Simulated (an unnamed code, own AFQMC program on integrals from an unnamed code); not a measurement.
**B₂ (triplet): quantum Monte Carlo beside coupled cluster at distance B1–B2 = 3.444 Å, cc-pVDZ**

How near does AFQMC come to the top of the ladder for B₂ (triplet)?

Program: unnamed code, Gaussian basis, and an in-house AFQMC program on its integrals; all values are calculated. Level of theory: cc-pVDZ, frozen cores. These are calculated values, not measurements.

Plan: Full CI; PBE (unrestricted); r2SCAN (unrestricted); CCSD(T) on UHF; PBE0 (unrestricted); B3LYP (unrestricted); wB97M-V (unrestricted); B2PLYP (unrestricted); Full CI; Full CI (quintet); CCSDT(Q) on UHF; CCSDTQ on UHF; Phaseless AFQMC, CISD trial on UHF; Phaseless AFQMC, single-determinant trial on UHF; Phaseless AFQMC, first-order trial on UHF.

4 further runs of the same task are left out: 4 that didn't finish.

### 1 What is computed

The geometry derives from a PBE0/def2-TZVP stationary point (not a proven minimum). One bond is set to the value named and the two fragments are kept rigid.

2 atoms, charge 0, spin multiplicity 3.

Atoms are counted from 1 here; the program's logs count them from 0.

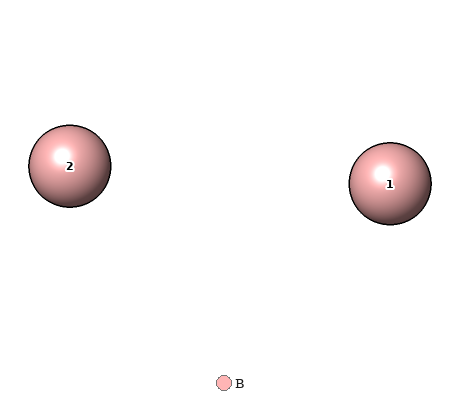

The structure; boron pink; atoms are numbered from 1 in the order of the file.

### 2 Full CI

in.yaml reads:

```yaml
crystal:
  periodic: [false, false, false]
  atoms:
    - {symbol: B, position_ang: [0.000000, 0.000000, 0.000000]}
    - {symbol: B, position_ang: [0.000000, 0.000000, 3.444000]}
basis:
  gaussian: {orbitals: cc-pVDZ}
magnetization: {spin_polarized: false, initial_magnetization: 2}
correlation: {method: fci, electrons: outside_noble_gas}
```

Launch:

```console
dft run in.yaml --threads 1 --pin off --events-out ev --progress --plain --max-ram 16896MiB --backend cuda --devices 0, --max-vram 18GiB
```

Log (excerpt; [...] marks lines left out):

```text
Functional definition: HF
  name "HF"
  cite "Fock, Z. Phys. 61, 126 (1930) doi:10.1007/BF01340294"
  parent pbe
[...]
484 factors; integrals over basis functions are off by at most 1.3e-7 eV
[...]
mean field -1334.84096250 eV, -49.0545005842 hartree, gradient 6.3e-7 eV, S^2 2.000000; 21 other end points of the search recorded, 0 dependent functions left out
[...]
determinant -1334.75460196 eV, -49.0513268929 hartree, with singles and doubles -1338.15390264 eV, -49.1762488887 hartree
determinant -1334.49390994 eV, -49.0417466379 hartree, with singles and doubles -1337.91986978 eV, -49.1676483396 hartree
determinant -1333.14849595 eV, -48.9923035857 hartree, with singles and doubles -1337.79125832 eV, -49.1629219559 hartree
determinant -1334.75460196 eV, -49.0513268929 hartree, with singles and doubles -1338.15337980 eV, -49.1762296746 hartree
determinant -1334.49390994 eV, -49.0417466379 hartree, with singles and doubles -1337.92028759 eV, -49.1676636941 hartree
determinant -1333.14849595 eV, -48.9923035857 hartree, with singles and doubles -1337.83581968 eV, -49.1645595557 hartree
2 core orbitals not correlated: weight in the atoms' cores, before any rotation towards them, 1.000 or more for the frozen orbitals, at most 0.000 for the correlated occupied ones
reference -1334.75460196 eV, -49.0513268929 hartree; 4, 2 occupied and 22, 24 virtual orbitals, 484 factors
state -1338.43024932 eV, -49.1864044418 hartree
Total energy: -1338.43024932 eV, -49.1864044418 hartree
```

It took 39 s on 1 × NVIDIA H100 80GB HBM3 with 1 thread of AMD EPYC 7R13 (Zen 3), shared host; peak host memory 1.5 GiB.

From the report: 844,928 determinants, symmetry B3u.

### 3 PBE (unrestricted)

in.yaml reads:

```yaml
crystal:
  periodic: [false, false, false]
  atoms:
    - {symbol: B, position_ang: [0.000000, 0.000000, 0.000000]}
    - {symbol: B, position_ang: [0.000000, 0.000000, 3.444000]}
basis:
  gaussian: {orbitals: cc-pVDZ}
magnetization: {spin_polarized: true, initial_magnetization: 2}
hamiltonian: {xc: {name: PBE}}
output: {orbitals: {seedname: orbitals}}
```

Launch:

```console
dft run in.yaml --threads 1 --pin off --events-out ev --progress --plain --max-ram 5632MiB --backend cpu
```

Log (excerpt; [...] marks lines left out):

```text
Functional definition: PBE
  name "PBE"
  cite "Perdew, Burke & Ernzerhof, Phys. Rev. Lett. 77, 3865 (1996) doi:10.1103/PhysRevLett.77.3865"
  parent pbe
[...]
308 factors; their error is unknown
[...]
mean field -1339.75163568 eV, -49.2349644951 hartree, gradient 5.1e-6 eV, S^2 2.002601; 20 other end points of the search recorded, 0 dependent functions left out
reference -1339.75166731 eV, -49.2349656572 hartree; 6, 4 occupied and 22, 24 virtual orbitals, 308 factors
Total energy: -1339.75166731 eV, -49.2349656572 hartree
```

It took 2 s on 1 thread of AMD EPYC 7R13 (Zen 3), shared host; peak memory 1.5 GiB.

From the report: ⟨S²⟩ of the determinant 2.003 (pure triplet: 2.00).

### 4 r2SCAN (unrestricted)

in.yaml: that of step 3 with these lines changed.

```diff
@@ -8,3 +8,2 @@
 magnetization: {spin_polarized: true, initial_magnetization: 2}
-hamiltonian: {xc: {name: PBE}}
-output: {orbitals: {seedname: orbitals}}
+hamiltonian: {xc: {name: r2SCAN}}
```

Launched as before.

Log (excerpt; [...] marks lines left out):

```text
Functional definition: r2SCAN
  name "r2SCAN"
  cite "Furness, Kaplan, Ning, Perdew & Sun, J. Phys. Chem. Lett. 11, 8208 (2020) doi:10.1021/acs.jpclett.0c02405"
  cite "Furness, Kaplan, Ning, Perdew & Sun, J. Phys. Chem. Lett. 11, 9248 (2020) doi:10.1021/acs.jpclett.0c03077"
  parent r2scan
[...]
308 factors; their error is unknown
[...]
mean field -1340.93931300 eV, -49.2786108314 hartree, gradient 4.5e-6 eV, S^2 2.010116; 23 other end points of the search recorded, 0 dependent functions left out
reference -1340.93932387 eV, -49.2786112308 hartree; 6, 4 occupied and 22, 24 virtual orbitals, 308 factors
Total energy: -1340.93932387 eV, -49.2786112308 hartree
```

Run time: 8.5 s. Hardware: 1 thread of AMD EPYC 7R13 (Zen 3), shared host; peak memory 1.5 GiB.

From the report: ⟨S²⟩ of the determinant 2.010 (pure triplet: 2.00).

### 5 CCSD(T) on UHF

in.yaml: that of step 4 with these lines changed.

```diff
@@ -8,2 +8,2 @@
 magnetization: {spin_polarized: true, initial_magnetization: 2}
-hamiltonian: {xc: {name: r2SCAN}}
+correlation: {method: ccsd_t, electrons: outside_noble_gas, hamiltonian_folder: ham}
```

Launch:

```console
dft run in.yaml --threads 1 --pin off --events-out ev --progress --plain --max-ram 16896MiB --backend cuda --devices 0, --max-vram 18GiB
```

Log (excerpt; [...] marks lines left out):

```text
Functional definition: HF
  name "HF"
  cite "Fock, Z. Phys. 61, 126 (1930) doi:10.1007/BF01340294"
  parent pbe
[...]
266 factors; integrals over basis functions are off by at most 3.5e-4 eV
[...]
mean field -1335.02274572 eV, -49.0611809945 hartree, gradient 1.6e-6 eV, S^2 2.017251; 26 other end points of the search recorded, 0 dependent functions left out
determinant -1335.02274572 eV, -49.0611809945 hartree, with singles and doubles -1338.25701012 eV, -49.1800380186 hartree
determinant -1334.97836215 eV, -49.0595499281 hartree, with singles and doubles -1338.19809230 eV, -49.1778728287 hartree
determinant -1334.94193712 eV, -49.0582113332 hartree, with singles and doubles -1338.15924804 eV, -49.1764453286 hartree
determinant -1334.68530389 eV, -49.0487802359 hartree, with singles and doubles -1337.92515538 eV, -49.1678425820 hartree
[...]
determinant -1334.97836215 eV, -49.0595499281 hartree, with singles and doubles -1338.19738156 eV, -49.1778467096 hartree
determinant -1334.94193712 eV, -49.0582113332 hartree, with singles and doubles -1338.15862233 eV, -49.1764223340 hartree
determinant -1334.68530389 eV, -49.0487802359 hartree, with singles and doubles -1337.92581138 eV, -49.1678666895 hartree
determinant -1333.26279978 eV, -48.9965041740 hartree, with singles and doubles -1337.83688393 eV, -49.1645986660 hartree
2 core orbitals not correlated: weight in the atoms' cores, before any rotation towards them, 1.000 or more for the frozen orbitals, at most 0.000 for the correlated occupied ones
reference -1335.02274572 eV, -49.0611809945 hartree; 4, 2 occupied and 22, 24 virtual orbitals, 266 factors
second order -2.02904064 eV of doubles, -0.00000000 eV of singles
cycle   1  -3.23440143 eV  change   -9.2e-6 eV  update   3.9e-6
cycle   2  -3.23440891 eV  change   -7.5e-6 eV  update   2.9e-6
perturbative correction -0.05442294 eV, -0.0020000061 hartree
Total energy: -1338.31157757 eV, -49.1820433357 hartree
```

It took 12 s on 1 × NVIDIA H100 80GB HBM3 with 1 thread of AMD EPYC 7R13 (Zen 3), shared host; peak host memory 1.5 GiB.

From the report: ⟨S²⟩ of the determinant 2.017 (pure triplet: 2.00); correlation -3.2888 eV; T1 0.016; largest double amplitude 0.10.

This run also writes the integrals to the folder ham.

### 6 PBE0 (unrestricted)

in.yaml: that of step 5 with these lines changed.

```diff
@@ -8,2 +8,3 @@
 magnetization: {spin_polarized: true, initial_magnetization: 2}
-correlation: {method: ccsd_t, electrons: outside_noble_gas, hamiltonian_folder: ham}
+hamiltonian: {xc: {name: PBE0}}
+output: {orbitals: {seedname: orbitals}}
```

Launch:

```console
dft run in.yaml --threads 1 --pin off --events-out ev --progress --plain --max-ram 5632MiB --backend cpu
```

Log (excerpt; [...] marks lines left out):

```text
Functional definition: PBE0
  name "PBE0"
  cite "Adamo & Barone, J. Chem. Phys. 110, 6158 (1999) doi:10.1063/1.478522"
  cite "Perdew, Burke & Ernzerhof, Phys. Rev. Lett. 77, 3865 (1996) doi:10.1103/PhysRevLett.77.3865"
  parent pbe
[...]
266 factors; integrals over basis functions are off by at most 3.5e-4 eV
[...]
mean field -1339.86941152 eV, -49.2392926773 hartree, gradient 5.2e-6 eV, S^2 2.007225; 6 other end points of the search recorded, 0 dependent functions left out
reference -1339.86943603 eV, -49.2392935778 hartree; 6, 4 occupied and 22, 24 virtual orbitals, 266 factors
Total energy: -1339.86943603 eV, -49.2392935778 hartree
```

Run time: 1.1 s. Hardware: 1 thread of AMD EPYC 7R13 (Zen 3), shared host; peak memory 1.5 GiB.

From the report: ⟨S²⟩ of the determinant 2.007 (pure triplet: 2.00).

### 7 B3LYP (unrestricted)

in.yaml: that of step 6 with these lines changed.

```diff
@@ -8,3 +8,2 @@
 magnetization: {spin_polarized: true, initial_magnetization: 2}
-hamiltonian: {xc: {name: PBE0}}
-output: {orbitals: {seedname: orbitals}}
+hamiltonian: {xc: {name: B3LYP}}
```

Launched as before.

Log (excerpt; [...] marks lines left out):

```text
Functional definition: B3LYP
  name "B3LYP"
  cite "Stephens, Devlin, Chabalowski & Frisch, J. Phys. Chem. 98, 11623 (1994) doi:10.1021/j100096a001"
  cite "Becke, Phys. Rev. A 38, 3098 (1988) doi:10.1103/PhysRevA.38.3098"
  cite "Lee, Yang & Parr, Phys. Rev. B 37, 785 (1988) doi:10.1103/PhysRevB.37.785"
  cite "Vosko, Wilk & Nusair, Can. J. Phys. 58, 1200 (1980) doi:10.1139/p80-159"
[...]
266 factors; integrals over basis functions are off by at most 3.5e-4 eV
[...]
mean field -1342.29096674 eV, -49.3282831904 hartree, gradient 5.2e-6 eV, S^2 2.005618; 10 other end points of the search recorded, 0 dependent functions left out
reference -1342.29117200 eV, -49.3282907335 hartree; 6, 4 occupied and 22, 24 virtual orbitals, 266 factors
Total energy: -1342.29117200 eV, -49.3282907335 hartree
```

Run time: 2.1 s. Hardware: 1 thread of AMD EPYC 7R13 (Zen 3), shared host; peak memory 1.5 GiB.

From the report: ⟨S²⟩ of the determinant 2.006 (pure triplet: 2.00).

### 8 wB97M-V (unrestricted)

in.yaml: that of step 7 with these lines changed.

```diff
@@ -8,2 +8,3 @@
 magnetization: {spin_polarized: true, initial_magnetization: 2}
-hamiltonian: {xc: {name: B3LYP}}
+hamiltonian: {xc: {name: wB97M-V}}
+output: {orbitals: {seedname: orbitals}}
```

Launched as before.

Log (excerpt; [...] marks lines left out):

```text
Functional definition: wB97M-V
  name "wB97M-V"
  cite "Mardirossian & Head-Gordon, J. Chem. Phys. 144, 214110 (2016) doi:10.1063/1.4952647"
  cite "Becke, J. Chem. Phys. 107, 8554 (1997) doi:10.1063/1.475007"
  cite "Vydrov & Van Voorhis, J. Chem. Phys. 133, 244103 (2010) doi:10.1063/1.3521275"
  # Of w^i u^j: cxij and so on, Table III.
[...]
  gx(w, u) = 1 - cx + cx01*u + cx10*w
  gss(w, u) = css00 + css04*u^4 + css10*w + css20*w^2 + css43*w^4*u^3
  gos(w, u) = cos00 + cos10*w + (cos20 + cos21*u)*w^2 + (cos60 + cos61*u)*w^6
[...]
      + integral(e_c_pw_mod_opposite_spin*gos(b97_w_opposite, b97_u_opposite)) + vv10(b, c)
266 factors; integrals over basis functions are off by at most 3.5e-4 eV
92 factors; integrals over basis functions are off by at most 8.1e-6 eV
[...]
mean field -1341.47657170 eV, -49.2983547245 hartree, gradient 2.1e-6 eV, S^2 2.002062; 6 other end points of the search recorded, 0 dependent functions left out
reference -1341.47660543 eV, -49.2983559640 hartree; 6, 4 occupied and 22, 24 virtual orbitals, 266 factors
Total energy: -1341.47660543 eV, -49.2983559640 hartree
```

Wall time 2.6 s (1 thread of AMD EPYC 7R13 (Zen 3), shared host); peak memory 1.5 GiB.

From the report: ⟨S²⟩ of the determinant 2.002 (pure triplet: 2.00).

### 9 B2PLYP (unrestricted)

in.yaml: that of step 8 with these lines changed.

```diff
@@ -8,3 +8,3 @@
 magnetization: {spin_polarized: true, initial_magnetization: 2}
-hamiltonian: {xc: {name: wB97M-V}}
-output: {orbitals: {seedname: orbitals}}
+hamiltonian: {xc: {name: B2PLYP}}
+correlation: {electrons: outside_noble_gas}
```

Launched as before.

Log (excerpt; [...] marks lines left out):

```text
Functional definition: B2PLYP
  name "B2PLYP"
  cite "Grimme, J. Chem. Phys. 124, 034108 (2006) doi:10.1063/1.2148954"
  cite "Becke, Phys. Rev. A 38, 3098 (1988) doi:10.1103/PhysRevA.38.3098"
  cite "Lee, Yang & Parr, Phys. Rev. B 37, 785 (1988) doi:10.1103/PhysRevB.37.785"
[...]
266 factors; integrals over basis functions are off by at most 3.5e-4 eV
[...]
mean field -1339.84049938 eV, -49.2382301757 hartree, gradient 6.5e-7 eV, S^2 2.009645; 9 other end points of the search recorded, 0 dependent functions left out
2 core orbitals not correlated: weight in the atoms' cores, before any rotation towards them, 1.000 or more for the frozen orbitals, at most 0.000 for the correlated occupied ones
reference -1339.84062945 eV, -49.2382349556 hartree; 4, 2 occupied and 22, 24 virtual orbitals, 266 factors
second order -2.72666436 eV of doubles, -0.00000000 eV of singles
Total energy: -1340.57682883 eV, -49.2652897837 hartree
```

Run time: 1.3 s. Hardware: 1 thread of AMD EPYC 7R13 (Zen 3), shared host; peak memory 1.5 GiB.

From the report: ⟨S²⟩ of the determinant 2.010 (pure triplet: 2.00).

### 10 Full CI

in.yaml reads:

```yaml
hamiltonian:
  integrals:
    folder: ../ham
correlation: {method: fci}
```

Launch:

```console
dft run in.yaml --threads 1 --pin off --events-out ev --progress --plain --max-ram 16896MiB --backend cuda --devices 0, --max-vram 18GiB
```

Log:

```text
Functional definition: HF
  name "HF"
  cite "Fock, Z. Phys. 61, 126 (1930) doi:10.1007/BF01340294"
  parent pbe
  exchange = exact_x
  correlation = 0
reference -1335.02274572 eV, -49.0611809945 hartree; 4, 2 occupied and 22, 24 virtual orbitals, 266 factors
state -1338.43036110 eV, -49.1864085498 hartree
Total energy: -1338.43036110 eV, -49.1864085498 hartree
```

It took 7.5 s on 1 × NVIDIA H100 80GB HBM3 with 1 thread of AMD EPYC 7R13 (Zen 3), shared host; peak host memory 1.5 GiB.

From the report: 4,858,750 determinants.

### 11 Full CI (quintet)

in.yaml reads:

```yaml
crystal:
  periodic: [false, false, false]
  atoms:
    - {symbol: B, position_ang: [0.000000, 0.000000, 0.000000]}
    - {symbol: B, position_ang: [0.000000, 0.000000, 3.444000]}
basis:
  gaussian: {orbitals: cc-pVDZ}
magnetization: {spin_polarized: false, initial_magnetization: 4}
correlation: {method: fci, electrons: outside_noble_gas}
```

Launched as before.

Log (excerpt; [...] marks lines left out):

```text
Functional definition: HF
  name "HF"
  cite "Fock, Z. Phys. 61, 126 (1930) doi:10.1007/BF01340294"
  parent pbe
[...]
484 factors; integrals over basis functions are off by at most 1.3e-7 eV
[...]
mean field -1332.78904495 eV, -48.9790940050 hartree, gradient 6.5e-7 eV, S^2 6.000000; 20 other end points of the search recorded, 0 dependent functions left out
[...]
determinant -1330.42486918 eV, -48.8922121478 hartree, with singles and doubles -1334.23195080 eV, -49.0321198168 hartree
determinant -1329.43979602 eV, -48.8560113771 hartree, with singles and doubles -1334.16243164 eV, -49.0295650349 hartree
determinant -1329.40266172 eV, -48.8546467168 hartree, with singles and doubles -1333.41763511 eV, -49.0021942673 hartree
determinant -1329.25599626 eV, -48.8492568606 hartree, with singles and doubles -1333.42030700 eV, -49.0022924573 hartree
determinant -1327.74493818 eV, -48.7937265004 hartree, with singles and doubles -1333.48679645 eV, -49.0047358997 hartree
determinant -1330.42486918 eV, -48.8922121478 hartree, with singles and doubles -1334.33202663 eV, -49.0357975358 hartree
determinant -1329.43979602 eV, -48.8560113771 hartree, with singles and doubles -1334.11864958 eV, -49.0279560740 hartree
2 core orbitals not correlated: weight in the atoms' cores, before any rotation towards them, 1.000 or more for the frozen orbitals, at most 0.000 for the correlated occupied ones
reference -1330.42486918 eV, -48.8922121478 hartree; 5, 1 occupied and 21, 25 virtual orbitals, 484 factors
state -1335.08229468 eV, -49.0633693781 hartree
Total energy: -1335.08229468 eV, -49.0633693781 hartree
```

Run time: 20 s. Hardware: 1 × NVIDIA H100 80GB HBM3 with 1 thread of AMD EPYC 7R13 (Zen 3), shared host; peak host memory 1.5 GiB.

From the report: 214,888 determinants, symmetry Au.

### 12 CCSDT(Q) on UHF

in.yaml reads:

```yaml
crystal:
  periodic: [false, false, false]
  atoms:
    - {symbol: B, position_ang: [0.000000, 0.000000, 0.000000]}
    - {symbol: B, position_ang: [0.000000, 0.000000, 3.444000]}
basis:
  gaussian: {orbitals: cc-pVDZ}
magnetization: {spin_polarized: true, initial_magnetization: 2}
correlation: {method: ccsdt_q, electrons: outside_noble_gas}
```

Same command.

Log (excerpt; [...] marks lines left out):

```text
Functional definition: HF
  name "HF"
  cite "Fock, Z. Phys. 61, 126 (1930) doi:10.1007/BF01340294"
  parent pbe
[...]
484 factors; integrals over basis functions are off by at most 1.3e-7 eV
[...]
mean field -1335.02276207 eV, -49.0611815951 hartree, gradient 3.3e-9 eV, S^2 2.017251; 27 other end points of the search recorded, 0 dependent functions left out
determinant -1335.02276207 eV, -49.0611815951 hartree, with singles and doubles -1338.25703131 eV, -49.1800387975 hartree
determinant -1335.00780748 eV, -49.0606320240 hartree, with singles and doubles -1338.24083428 eV, -49.1794435676 hartree
determinant -1334.97838996 eV, -49.0595509502 hartree, with singles and doubles -1338.19812640 eV, -49.1778740821 hartree
determinant -1334.94196693 eV, -49.0582124286 hartree, with singles and doubles -1338.15928332 eV, -49.1764466252 hartree
[...]
determinant -1334.97838996 eV, -49.0595509502 hartree, with singles and doubles -1338.19741601 eV, -49.1778479755 hartree
determinant -1334.94196693 eV, -49.0582124286 hartree, with singles and doubles -1338.15865709 eV, -49.1764236117 hartree
determinant -1334.68531204 eV, -49.0487805353 hartree, with singles and doubles -1337.92582257 eV, -49.1678671006 hartree
determinant -1333.26282207 eV, -48.9965049929 hartree, with singles and doubles -1337.83690471 eV, -49.1645994296 hartree
2 core orbitals not correlated: weight in the atoms' cores, before any rotation towards them, 1.000 or more for the frozen orbitals, at most 0.000 for the correlated occupied ones
reference -1335.02276207 eV, -49.0611815951 hartree; 4, 2 occupied and 22, 24 virtual orbitals, 484 factors
second order -2.02904596 eV of doubles, -0.00000000 eV of singles
cycle   1  -2.72528914 eV  change   -7.0e-1 eV  update   9.0e-2
[...]
cycle   2  -3.36051683 eV  change    5.1e-7 eV  update   3.9e-7
perturbative correction -0.02499957 eV, -0.0009187172 hartree
Total energy: -1338.40827847 eV, -49.1855970279 hartree
```

Wall time 15 s (1 × NVIDIA H100 80GB HBM3 with 1 thread of AMD EPYC 7R13 (Zen 3), shared host); peak host memory 1.5 GiB.

From the report: ⟨S²⟩ of the determinant 2.017 (pure triplet: 2.00); correlation -3.3855 eV; T1 0.060; largest double amplitude 0.46.

### 13 CCSDTQ on UHF

in.yaml: that of step 12 with these lines changed.

```diff
@@ -8,2 +8,2 @@
 magnetization: {spin_polarized: true, initial_magnetization: 2}
-correlation: {method: ccsdt_q, electrons: outside_noble_gas}
+correlation: {method: ccsdtq, electrons: outside_noble_gas}
```

Launched as before.

Log (excerpt; [...] marks lines left out):

```text
Functional definition: HF
  name "HF"
  cite "Fock, Z. Phys. 61, 126 (1930) doi:10.1007/BF01340294"
  parent pbe
[...]
484 factors; integrals over basis functions are off by at most 1.3e-7 eV
[...]
mean field -1335.02276207 eV, -49.0611815951 hartree, gradient 3.3e-9 eV, S^2 2.017251; 27 other end points of the search recorded, 0 dependent functions left out
determinant -1335.02276207 eV, -49.0611815951 hartree, with singles and doubles -1338.25703131 eV, -49.1800387975 hartree
determinant -1335.00780748 eV, -49.0606320240 hartree, with singles and doubles -1338.24083428 eV, -49.1794435676 hartree
determinant -1334.97838996 eV, -49.0595509502 hartree, with singles and doubles -1338.19812640 eV, -49.1778740821 hartree
determinant -1334.94196693 eV, -49.0582124286 hartree, with singles and doubles -1338.15928332 eV, -49.1764466252 hartree
[...]
determinant -1334.97838996 eV, -49.0595509502 hartree, with singles and doubles -1338.19741601 eV, -49.1778479755 hartree
determinant -1334.94196693 eV, -49.0582124286 hartree, with singles and doubles -1338.15865709 eV, -49.1764236117 hartree
determinant -1334.68531204 eV, -49.0487805353 hartree, with singles and doubles -1337.92582257 eV, -49.1678671006 hartree
determinant -1333.26282207 eV, -48.9965049929 hartree, with singles and doubles -1337.83690471 eV, -49.1645994296 hartree
2 core orbitals not correlated: weight in the atoms' cores, before any rotation towards them, 1.000 or more for the frozen orbitals, at most 0.000 for the correlated occupied ones
reference -1335.02276207 eV, -49.0611815951 hartree; 4, 2 occupied and 22, 24 virtual orbitals, 484 factors
second order -2.02904596 eV of doubles, -0.00000000 eV of singles
cycle   1  -2.72528914 eV  change   -7.0e-1 eV  update   9.0e-2
[...]
cycle  42  -3.40584895 eV  change    7.2e-8 eV  update   1.5e-7
WARN: these amplitudes may be one of several solutions (largest doubles amplitude 0.80, level shift 0.00 eV)
Total energy: -1338.42861102 eV, -49.1863442356 hartree
```

It took 23 s on 1 × NVIDIA H100 80GB HBM3 with 1 thread of AMD EPYC 7R13 (Zen 3), shared host; peak host memory 1.5 GiB.

From the report: ⟨S²⟩ of the determinant 2.017 (pure triplet: 2.00); correlation -3.4058 eV; T1 0.098; largest double amplitude 0.80. The report flags that the cluster equations may have other roots.

(Continued in part 2 of 2.)
